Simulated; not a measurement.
# Run report: C$_{31}$O, single-point calculation (part 1 of 2)

The run: single-point calculation of C$_{31}$O (slab, 32 atoms in the cell). Method and program: DFT PBE, scalar-relativistic, plane waves, PAW, no spin polarisation.

The structure derives from an entry of the Crystallography Open Database. It belongs to a series of runs on one base structure; here: O in place of C. Figures and captions count atoms from 1; the log counts them from 0 in places.

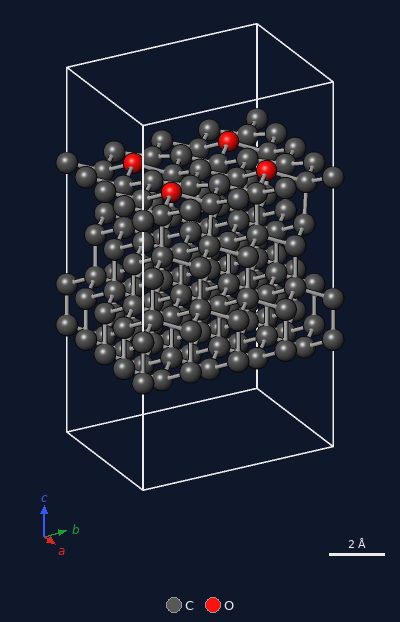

**Figure 1.** The structure as given in the input (ball-and-stick view of the 2 × 2 repeat of the cell, with the vacuum cut short, seen slightly off an axis). An atom can appear more than once, as a periodic image. Near neighbours in the periodic cell (some may lie outside the picture): C has 3 C at 1.48 to 1.54 Å; C has 4 C at 1.49 to 1.73 Å; C has 3 C at 1.48 to 1.59 Å and 1 O at 1.61 Å; O has 3 C at 1.61 Å.

### Results in brief

| quantity | value |
| --- | --- |
| outcome | converged |
| electrons treated | 130 |
| free energy | −8324.2935 eV |
| work function, top face | 5.65 eV |
| work function, bottom face | 5.86 eV |
| Fermi energy | 0.811 eV |
| gap on the k-point mesh | none (metallic) |
| work function (upper face) | 5.65 eV |
| largest force (length of the vector) | 4.659 eV/Å |
| hardware | 4 threads of Arm Neoverse V1, 24 GiB of memory available, shared host |
| wall time | 91 s (CPU time 6 min) |
| peak memory | 2.7 GiB |

### Notes

Notes on the run: the exchange-correlation potential is rough where the density is thin.

### Input
```yaml
crystal:
  lattice:
    - [5.04421694, 0.0, 0.0]
    - [-2.52210846, 4.36842, 0.0]
    - [0.0, 0.0, 24.6927020647]
  atoms:
    - { symbol: C, position: [0.1666666666, 0.3333333338, 0.36448016] }
    - { symbol: C, position: [0.1666666669, 0.8333333348, 0.36448016] }
    - { symbol: C, position: [0.6666666655, 0.3333333331, 0.36448016] }
    - { symbol: C, position: [0.6666666659, 0.8333333342, 0.36448016] }
    - { symbol: C, position: [0.0, 0.0, 0.38532937] }
    - { symbol: C, position: [4.0e-10, 0.500000001, 0.38532937] }
    - { symbol: C, position: [0.499999999, -7.0e-10, 0.38532937] }
    - { symbol: C, position: [0.4999999993, 0.5000000004, 0.38532937] }
    - { symbol: C, position: [0.0, 0.0, 0.44787698] }
    - { symbol: C, position: [4.0e-10, 0.500000001, 0.44787698] }
    - { symbol: C, position: [0.499999999, -7.0e-10, 0.44787698] }
    - { symbol: C, position: [0.4999999993, 0.5000000004, 0.44787698] }
    - { symbol: C, position: [0.3333333328, 0.1666666666, 0.46872619] }
    - { symbol: C, position: [0.3333333331, 0.6666666676, 0.46872619] }
    - { symbol: C, position: [0.8333333317, 0.1666666659, 0.46872619] }
    - { symbol: C, position: [0.8333333321, 0.6666666669, 0.46872619] }
    - { symbol: C, position: [0.3334055603, 0.1668111216, 0.5323813312] }
    - { symbol: C, position: [0.3334055607, 0.6665944401, 0.5323813312] }
    - { symbol: C, position: [0.8333333317, 0.1666666659, 0.5322449159] }
    - { symbol: C, position: [0.833188877, 0.6665944394, 0.5323813312] }
    - { symbol: C, position: [0.1700446687, 0.3350223349, 0.552480631] }
    - { symbol: C, position: [0.1666666669, 0.8333333348, 0.5516769172] }
    - { symbol: C, position: [0.6649776645, 0.3350223342, 0.552480631] }
    - { symbol: C, position: [0.6649776648, 0.829955332, 0.552480631] }
    - { symbol: C, position: [0.1513177828, 0.3256588919, 0.6167621595] }
    - { symbol: C, position: [0.1666666669, 0.8333333348, 0.621727128] }
    - { symbol: C, position: [0.6743411074, 0.3256588912, 0.6167621595] }
    - { symbol: C, position: [0.6743411078, 0.848682218, 0.6167621595] }
    - { symbol: C, position: [-0.0005809951, 0.0005809951, 0.6333156989] }
    - { symbol: C, position: [-0.0005809947, 0.4988380109, 0.6333156989] }
    - { symbol: C, position: [0.5011619891, 0.0005809944, 0.6333156989] }
    - { symbol: O, position: [0.4999999993, 0.5000000004, 0.6379283076] }
basis:
  ecutwfc: 600.0
  fft_grid_basis: typed
kpoints:
  mp_grid: { grid: [12, 12, 1] }
hamiltonian:
  xc: pbe
  pseudopotentials: { kind: paw }
scf:
  occupations: { method: gaussian, width: 0.1 }
output:
  forces: true
  eigenvalues: true
  band_densities:
    - { e_range: [-2.0, -1.0] }
    - { e_range: [-1.0, -0.5] }
    - { e_range: [-0.5, -0.25] }
    - { e_range: [-0.25, 0.0] }
    - { e_range: [0.0, 0.25] }
    - { e_range: [0.25, 0.5] }
    - { e_range: [0.5, 1.0] }
    - { e_range: [1.0, 1.5] }
  band_residual_tolerance: 1.0e-05
  write_potential: true
  elf: true
  write_density: true
  volumetric_format: npy
efield:
  axis: 3
  dipole_correction: true
  ramp_width: 0.04
checkpoint:
  read: start.run
  write: ck
  compress: false
  write_wavefunctions: false
  write_every: 100000
```

Command:
```bash
dft run input.yaml --threads 4 --pin off --max-ram 8847MiB --backend cpu --events-out ev --progress --plain --runs-dir out
```

### Output
```
Engine: dft, aarch64-unknown-linux-gnu
Pseudopotentials: kind: paw
Pseudopotential: C, paw, valence charge 4, recommended cutoff 420 eV (normal), C.paw
Pseudopotential: O, paw, valence charge 6, recommended cutoff 420 eV (normal), O.paw
Functional definition: PBE
  parameter kappa = 0.804
  parameter beta = 0.06672455060314922
  exchange = pbe_x(kappa = kappa, mu = beta*pi^2/3)
  correlation = pbe_c(beta = beta)
Crystal: 32 atoms, lattice volume = 544.110 Å³
Basis set: ecut = 600 eV, 18021 PW (Γ), exchange–correlation on 90×90×400 points (8 copies of the dense FFT grid, shifted against one another)
Bands: 97, of which v1, the nominal top of the filled ones, is band 65 counted from 1 (64 counted from 0)
Symmetry: 6 space group operations
Space group: P3m1 (ITA 156), of the structure as read, at distance tolerance 8.2e-5 Å
k-points: 19 of 144 (time reversal used)
Non-local potential: C, projectors of the file, l = 0: 2, l = 1: 2, l = 2: 1
Non-local potential: O, projectors of the file, l = 0: 2, l = 1: 2, l = 2: 1
PAW form: soft (Blöchl's): semilocal exchange-correlation on the pseudo side does not see the compensation charge
PAW one-centre angular grid: C, 110 points (default); XC on 64 Gauss nodes
PAW one-centre angular grid: O, 110 points (default); XC on 64 Gauss nodes
Initial density: read from a saved state, or passed on in memory by an earlier SCF of this step, an earlier step, the calling program or the single point that the run made first
Stability of the state it starts from, as read at its close in the unpolarized treatment: not read negative (Ritz values of 1 − χ₀K, real part plus size of imaginary part, from 1.1 to 1.2, by its mixing steps under the symmetry group of the SCF that read it)
Initial wavefunctions: pseudopotential atomic-orbital guess
Functional: x = pbe(κ = 0.804, μ = 0.2195149727645171), c = pbe(β = 0.06672455060314922)
iter 1 solved again at ethr=3.69e-7 eV; its pass at ethr=3.10e-3 eV (dr2=4.80e-4 eV) is discarded
SCF iter   1: F=—  HF=-8324.293667 eV  |F-HF|=—  |Δ(HF+E_count)|=         —  Δρ=9.87e-5  dr2=4.77e-4  ethr=3.69e-7  p=0.025 e·Å  D=8.48e-3 V/Å  ΔV_dip=-0.21 eV  dr2_dipole=1.94e-4  V_vac-E_F(+/−)=5.65/5.86 eV  ⟨swp⟩=14.1  Hψ=25526  notcnv=0  defer=41
efield: sawtooth ramp at fractional position 0.9800 (handed on by an earlier solve), width 0.0400; the density the first Hamiltonian is built on has a dipole p = 0.025 e·Å; the dipole correction subtracts the counter field D = 8.48e-3 V/Å, which shifts the + side's vacuum level by -0.21 eV against the − side's; the planar-averaged density in the ramp window peaks in size at 3.1e-7 e/Å³
preconditioner: auto → LDOS  [metal: Δε(μ)=0.007 eV  Ē_g=15.559 eV  σ=0.100 eV  W_gap=0.04  n_scr=94 (ndim 8)  ℏωp=18.2 eV  f_vac=0.600  D(μ)=30.10/eV (n_scr^D=318)  β→1.0]
SCF iter   2: F=—  HF=-8324.293663 eV  |F-HF|=—  |Δ(HF+E_count)|=   3.82e-6  Δρ=2.62e-5  dr2=7.30e-6  ethr=3.67e-7  p=0.025 e·Å  D=8.42e-3 V/Å  ΔV_dip=-0.21 eV  dr2_dipole=9.03e-7  V_vac-E_F(+/−)=5.65/5.86 eV  ⟨swp⟩=1.5  Hψ=2063  notcnv=0  defer=35
SCF iter   3: F=—  HF=-8324.293520 eV  |F-HF|=—  |Δ(HF+E_count)|=   1.44e-4  Δρ=1.46e-5  dr2=2.11e-6  ethr=5.62e-9  p=0.025 e·Å  D=8.42e-3 V/Å  ΔV_dip=-0.21 eV  dr2_dipole=5.87e-8  V_vac-E_F(+/−)=5.65/5.86 eV  ⟨swp⟩=2.0  Hψ=2542  notcnv=0  defer=33
SCF iter   4: F=—  HF=-8324.293520 eV  |F-HF|=—  |Δ(HF+E_count)|=   1.91e-7  Δρ=5.03e-6  dr2=2.55e-7  ethr=1.62e-9  p=0.025 e·Å  D=8.42e-3 V/Å  ΔV_dip=-0.21 eV  dr2_dipole=3.68e-8  V_vac-E_F(+/−)=5.65/5.86 eV  ⟨swp⟩=1.2  Hψ=1551  notcnv=0  defer=33
SCF iter   5: F=-8324.293521 eV  HF=-8324.293520 eV  |F-HF|=8.48e-8  |Δ(HF+E_count)|=   2.99e-7  Δρ=2.68e-6  dr2=5.09e-8  ethr=7.69e-11  p=0.025 e·Å  D=8.42e-3 V/Å  ΔV_dip=-0.21 eV  dr2_dipole=1.02e-9  V_vac-E_F(+/−)=5.65/5.86 eV  ⟨swp⟩=45.2  Hψ=25633  notcnv=0
SCF 1 converged in 5 iterations: F = -8324.293521 eV  dr2 = 5.09e-8
  greatest PAW one-centre occupation: 0.868 electrons in one spin orbital (limit 2), on the O atom at site 31 (counted from 0), in its partial waves of l = 0
WARN: The input density's exchange-correlation potential varies sharply where the density is thin. Do not read a vacuum level from v_tot or v_xc, or from such a field of the output density. On a cell that repeats whose density bears no net charge and no dipole along the vacuum's axis use v_es (v_loc + v_h of the components); under efield.dipole_correction with no amplitude use v_es + v_field, which holds any external_charges[].barrier, or the levels of the report's work_function block, which leave it out; under a non-zero efield.amplitude the vacuum is tilted and has no level; on a cell that repeats and bears such a dipole with no correction it is tilted too, and efield.dipole_correction with no amplitude gives each side of its ramp a level where efield: is served; in a cell that repeats whose density bears a net charge (total_charge, or a fill off its count) it is curved and has none; of a slab under crystal.periodic whose density bears no net charge use v_es, which has a level on each side, short of where the two are joined; of another it falls or rises all the way out and has none; of a slab beside external_charges read slab_vacuum_level instead, which it has where they leave it neutral. The grid or the basis barely resolves most such structure, and the values can differ between equally converged runs; as a rule a tighter scf.convergence.dr2_threshold does not remove it. Where the density itself ripples (under the LDA too) a higher basis.ecutwfc lessens it. The files hold the spikes' plane waves up to the density's cutoff. Files: v_tot and the like, and their columns of v_z.tsv (output.write_potential); v_xc and the like, and their columns of v_comp_z.tsv (output.write_potential_components); where files of the output density stand in their place, no point of their own thin density is over the threshold below, and this is of outcome.potential() and, of a run that writes arrays (npy), the arrays of these names. Measured: with its Gaussian average of σ = 0.25 Å subtracted twice, the exchange-correlation potential is over 0.1 eV at 762 of the grid points where the equally averaged density (valence and model cores) is under 1e-3 e/Å³, and 0.160 eV at the most among them, at an averaged density of 1.8e-7 e/Å³. See output.write_potential in the manual, Limitations
SCF converged after 5 iterations
Free energy (F): -8324.293521 eV
Harris-Foulkes:  -8324.293520 eV  (|F-HF|=8.48e-8)
Internal energy: -8324.142941 eV  (E = F + TS)
E sigma→0 (E₀):  -8324.218231 eV
Entropy (-TS):   -0.150580 eV (-4.706 meV/atom)
Fermi energy:    0.810539 eV
Dipole field:    D = 0.008449 V/Å  (p = 0.025404 e·Å, saw-weighted, corrected)
Work function:   Φ+ = 5.6467 eV   Φ− = 5.8553 eV
Levels:          The Fermi level and band energies are counted from a zero that moves with the ramp; work functions are not
--- Per-component energies (eV) ---
  E_band       = -1112.940016
  E_kinetic    = 2986.650067
  E_local      = -128971.862719  (includes V_loc(G=0)·N_el)
  E_nonlocal   = 877.745935
  E_hartree    = 63088.157092
  E_xc         = -1566.265935
  E_vxc        = -1945.016855  (∫ρ·V_xc dr)
  E_paw        = -3229.582788  (= ΣΔE_a)
  E_vpaw       = -236.689399  (= ΣTr[D̂ρ^β])
  E_aug_tail   = 0.000631  (compensation charges beyond the density's cutoff)
  E_efield     = 0.000107  (sawtooth field / dipole correction)
  E_vefield    = -0.069056  (∫n·V_field dr)
  E_ewald      = 58491.014668
  E_smearing   = -0.150580  (= −TS)
  E_closure    = 0.000000  (closes the sum)
  Σ components = -8324.293521   (vs F -8324.293521, Δ=0.00e0)
```
